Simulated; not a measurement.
**The first electron to leave Ga⁶⁺**

Aim: remove one electron from each of the outer sub-shells of Ga⁶⁺ ([Ar] 3d7) in turn, let the ion relax, and find the cheapest removal. The parent's configuration is the lowest that an earlier search found at this level.

Program: a radial shooting solver on a logarithmic mesh, Libxc functionals. Level of theory: scalar-relativistic Kohn-Sham, PBE, spin-polarised, spherical densities, finite nucleus; open shells are filled with parallel spins first. These are calculated values, not measurements, unless marked.

## Step 1: Starting point

| Property | Result |
| --- | --- |
| element | gallium (Z = 31) |
| charge | +6 |
| electrons | 25 |
| configuration | [Ar] 3d7 |
| nuclear rms radius | 3.9973 fm |

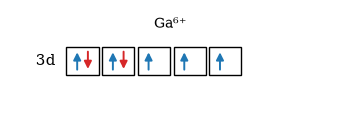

Occupation of the outer shells (arrows by Hund's rule).

In the logs a row gives level, spin channel, occupation and eigenvalue; Etot, Ekin, Encl (electron-nucleus), Eh (Hartree) and Exc are energies, all in hartree; err is the last residual, it the number of iterations.

## Step 2: The parent, Ga⁶⁺

The parent was computed earlier with the same settings: E = -1932.092646 hartree. Its outer levels (eV):

```
  level  occupation  energy (eV)
  2p up           3      -1220.9
2p down           3      -1218.9
  3s up           1      -263.31
3s down           1      -258.77
  3p up           3      -213.20
3p down           3      -208.70
  3d up           5      -131.30
3d down           2      -126.72
```

## Step 3: Remove 3d: [Ar] 3d6

Input:

```text
Z 31
configuration [Ar] 3d6
relativity scalar-relativistic
functional pbe,pbe
spin polarised
nucleus finite rms 3.9973 fm
c 137.035999084
```

The program printed:

```text
1s      1   1.0000        -381.58928218
2s      1   1.0000         -52.19826321
2p      1   3.0000         -46.16961963
3s      1   1.0000         -10.82114048
3p      1   3.0000          -8.96948729
3d      1   5.0000          -5.95400449
1s      2   1.0000        -381.58926214
2s      2   1.0000         -52.05771135
2p      2   3.0000         -46.06446672
3s      2   1.0000         -10.58337216
3p      2   3.0000          -8.73381099
3d      2   1.0000          -5.70962427
Etot -1926.9152966602264
Ekin 1960.2442820496271
Encl -4510.267660210537
Eh 694.009472283064
Exc -70.9013907823811
err 7.965743105804323e-10
it 18
```

E − E(parent) = 140.88 eV.

## Step 4: Remove 3p: [Ne] 3s2 3p5 3d7

Changes since step 3:

```diff
@@ -1,3 +1,3 @@
 Z 31
-configuration [Ar] 3d6
+configuration [Ne] 3s2 3p5 3d7
 relativity scalar-relativistic
```

The program printed:

```text
1s      1   1.0000        -381.79228358
2s      1   1.0000         -52.20701642
2p      1   3.0000         -46.20538188
3s      1   1.0000         -10.83888661
3p      1   3.0000          -8.98803886
3d      1   5.0000          -5.95952050
1s      2   1.0000        -381.76655991
2s      2   1.0000         -52.08605950
2p      2   3.0000         -46.10041704
3s      2   1.0000         -10.58871797
3p      2   2.0000          -8.74108936
3d      2   2.0000          -5.71657010
Etot -1923.89245860183
Ekin 1957.1397622801196
Encl -4503.4855993533265
Eh 693.1989841958992
Exc -70.74560572452239
err 5.475395456616418e-09
it 16
```

E − E(parent) = 223.14 eV.

## Step 5: Remove 3s: [Ne] 3s1 3p6 3d7

Input:

```text
Z 31
configuration [Ne] 3s1 3p6 3d7
relativity scalar-relativistic
functional pbe,pbe
spin polarised
nucleus finite rms 3.9973 fm
c 137.035999084
```

The program printed:

```text
1s      1   1.0000        -381.78363554
2s      1   1.0000         -52.21459447
2p      1   3.0000         -46.20333036
3s      1   1.0000         -10.84985544
3p      1   3.0000          -8.99738110
3d      1   5.0000          -5.96975260
1s      2   1.0000        -381.75418450
2s      2   1.0000         -52.08669754
2p      2   3.0000         -46.10086058
3s      2   0.0000         -10.59474600
3p      2   3.0000          -8.74823129
3d      2   2.0000          -5.72565831
Etot -1922.0452226789773
Ekin 1955.1302232011758
Encl -4499.561876123647
Eh 693.0766465088861
Exc -70.6902162653918
err 3.4549867742131317e-09
it 18
```

E − E(parent) = 273.40 eV.

## Step 6: Remove 2p: [He] 2s2 2p5 3s2 3p6 3d7

Input:

```text
Z 31
configuration [He] 2s2 2p5 3s2 3p6 3d7
relativity scalar-relativistic
functional pbe,pbe
spin polarised
nucleus finite rms 3.9973 fm
c 137.035999084
```

The program printed:

```text
1s      1   1.0000        -384.93191188
2s      1   1.0000         -53.90063379
2p      1   3.0000         -48.18096717
3s      1   1.0000         -11.02728259
3p      1   3.0000          -9.19073873
3d      1   5.0000          -6.15233653
1s      2   1.0000        -384.75532532
2s      2   1.0000         -53.50248798
2p      2   2.0000         -47.75576382
3s      2   1.0000         -10.82680213
3p      2   3.0000          -8.98772418
3d      2   2.0000          -5.93826255
Etot -1885.845018224687
Ekin 1918.758468282814
Encl -4406.002024452659
Eh 670.2514195154733
Exc -68.85288157031562
err 1.4990116653210954e-09
it 18
```

E − E(parent) = 1258.5 eV.

## Step 7: Results

```
     case       final configuration  Δ-SCF (eV)  −ε of the level emptied (eV)
remove 3d                  [Ar] 3d6      140.88                        126.72
remove 3p          [Ne] 3s2 3p5 3d7      223.14                        208.70
remove 3s          [Ne] 3s1 3p6 3d7      273.40                        258.77
remove 2p  [He] 2s2 2p5 3s2 3p6 3d7      1258.5                        1218.9
```

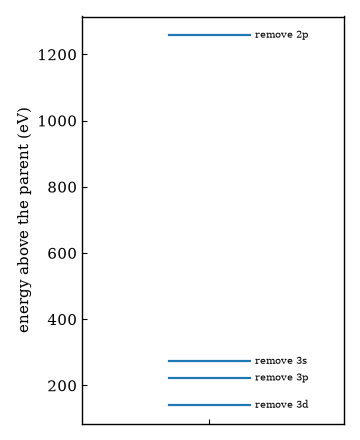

Cost of each removal (blue) and rearrangement (red).

In words: Removal from 3d costs least (140.88 eV), ahead of 3p (223.14 eV). 3d is also the highest occupied level of the parent. NIST lists 141 eV (theoretical), between the same two configurations. Open shells are spherical and high-spin; term and fine-structure splittings are not resolved.

Cost: 5 timed runs behind this took 0.1 to 0.13 s of wall time each (median 0.12 s), on one thread (processor not recorded).
